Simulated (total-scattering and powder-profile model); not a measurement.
# Thermal motion in the pair distribution function of Li₂MoF₆

Li₂MoF₆ in the tetragonal space group P4₂2₁2, with a = 4.686 Å and c = 9.191 Å. G(r) was computed for X-rays from the same positions with three strengths of thermal motion, and cut at Q = 30 Å⁻¹.

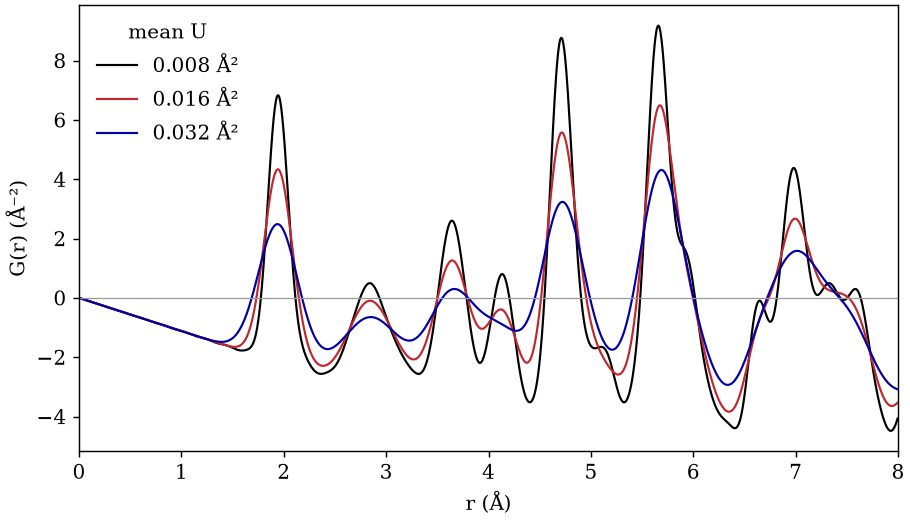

The highest peak shown, at 5.66 Å, sinks from 9.2 to 4.3 Å⁻² as the mean square displacement of the atoms (along one direction) goes from 0.008 to 0.032 Å². A pair's distance spreads by the displacements of both atoms, so its peak has the variance Uᵢ + Uⱼ; the number of pairs, and with it the area, stays. The model lets near neighbours move partly together, which keeps the first peaks sharper than the far ones.
